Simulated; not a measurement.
## Single-point calculation, with input and output: CoSi3

CoSi3, multiplicity 4, computed with UKS r2SCANh-D4/def2-TZVP.

The geometry comes from this level: PBE-D4/def2-SVP.

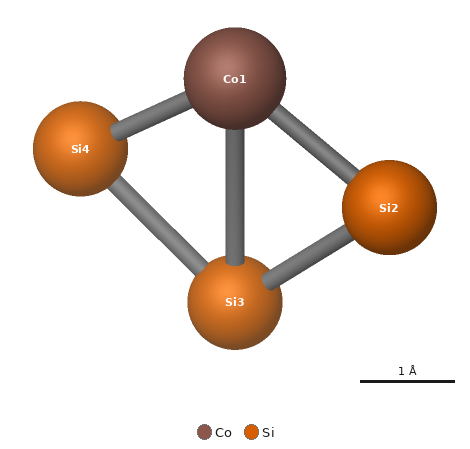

Figure 1. The structure as given in the input (ball-and-stick view, seen at a tilt; atoms are numbered from 1 in the order of the input). Sticks mark near contacts. Bond lengths as drawn: Co–Si 2.15 to 2.74 Å and Si–Si 2.33 Å.

**The input**
```yaml
crystal:
  periodic: [false, false, false]
  atoms:
    - {symbol: Co, position_ang: [0.940188, -0.769953, 0.453191]}
    - {symbol: Si, position_ang: [-1.042145, -1.430072, -0.053634]}
    - {symbol: Si, position_ang: [-1.048586, 0.858721, -0.505444]}
    - {symbol: Si, position_ang: [1.150534, 1.341303, 0.105887]}
basis:
  gaussian: {orbitals: def2-TZVP, initial_orbitals: start.molden}
magnetization: {spin_polarized: true, initial_magnetization: 3}
hamiltonian: {xc: {name: r2SCANh}, dispersion: d4}
scf: {omitted_lower_state_checks: [starts]}
output: {orbitals: {seedname: orbitals}}
```

Run on 4 threads of Arm Neoverse V1, 23 GiB of memory available, shared host.

Run as:
```bash
dft run in.yaml --threads 4 --pin off --events-out ev --progress --plain --max-ram 3916MiB
```

**Log**
```
Functional definition: r2SCANh
  name "r2SCANh"
  cite "Bursch, Neugebauer, Ehlert & Grimme, J. Chem. Phys. 156, 134105 (2022) doi:10.1063/5.0086040"
  cite "Furness, Kaplan, Ning, Perdew & Sun, J. Phys. Chem. Lett. 11, 8208 (2020) doi:10.1021/acs.jpclett.0c02405"
  cite "Furness, Kaplan, Ning, Perdew & Sun, J. Phys. Chem. Lett. 11, 9248 (2020) doi:10.1021/acs.jpclett.0c03077"
  parent r2scan
  parameter a = 0.1
  parameter k0 = 0.174
  parameter k1 = 0.065
  parameter a1 = 4.9479
  exchange = (1 - a)*r2scan_x(k0 = k0, k1 = k1, a1 = a1) + a*exact_x
  correlation = r2scan_c
these checks for a lower state are left out or cut short: starts
1232 factors; their error is unknown
mean field evaluation 1: about -61254.6809 eV, gradient 4.7e0 eV
mean field evaluation 2: about -61254.7454 eV, gradient 1.5e-1 eV
mean field evaluation 4: about -61254.8291 eV, gradient 1.9e-1 eV
mean field evaluation 8: about -61254.8292 eV, gradient 3.0e-5 eV
mean field evaluation 16: about -61254.8292 eV, gradient 1.2e-5 eV
mean field -61254.82922077 eV, -2251.0734538488 hartree, gradient 4.0e-6 eV, S^2 3.846870; 0 other end points of the search recorded, 0 dependent functions left out
reference -61254.82923452 eV, -2251.0734543542 hartree; 36, 33 occupied and 120, 123 virtual orbitals, 1232 factors
Total energy: -61254.87673908 eV, -2251.0752001143 hartree
Checks for a lower state left out: starts
```

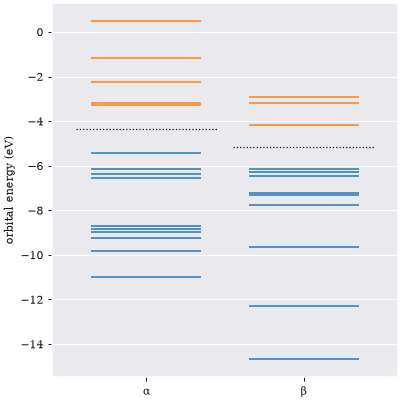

Figure 2. Orbital energies near the frontier for α and β spins; the dotted line parts filled from empty levels, and levels within 0.02 eV of each other stand side by side. α: highest filled −5.44 eV, lowest empty −3.27 eV, 2.17 eV apart; β: highest filled −6.14 eV, lowest empty −4.18 eV, 1.96 eV apart.

**Results in brief**

| quantity | value |
| --- | --- |
| outcome | converged |
| total energy | −61254.8767 eV |
| mean-field energy | −61254.8292 eV |
| dispersion energy | −0.0475 eV |
| ⟨S²⟩ | 3.847 |
| SCF solution under orbital rotations | stable |
| HOMO (either spin) | −5.44 eV |
| LUMO (either spin) | −4.18 eV |
| wall time | 24 s (CPU time 93 s) |
| peak memory | 0.93 GiB |
